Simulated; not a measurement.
# Counting the atoms in a cell of AlAs

AlAs (space group F4̄3m, No. 216), a = 5.677 Å. The picture shows the structure after relaxing cell and atoms with r²SCAN.

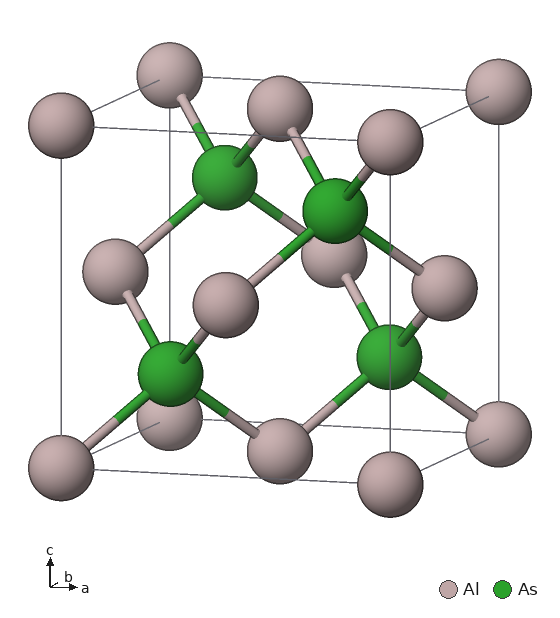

The picture shows more atoms than one cell owns: a corner is shared by eight cells, an edge by four and a face by two. That gives:

| element | place | drawn | share of each | atoms |
| --- | --- | --- | --- | --- |
| Al | at a corner | 8 | 1/8 | 1 |
| Al | on a face | 6 | 1/2 | 3 |
| As | inside | 4 | 1 | 4 |

So the cell holds 4 Al and 4 As, which is four formula units of AlAs.

Its volume is 182.93 Å³ and the atoms in it weigh 407.61 u, so the density is 407.61 × 1.6605 / 182.93 = 3.70 g/cm³.

Cost of the run (cell relaxation, r2SCAN, spin-orbit, AlAs, 2 atoms, k-mesh 6×6×6, cutoff 500 eV): 16 s of wall time on 4 threads of Intel Xeon at 2.50GHz (Skylake/Cascade Lake), shared host.
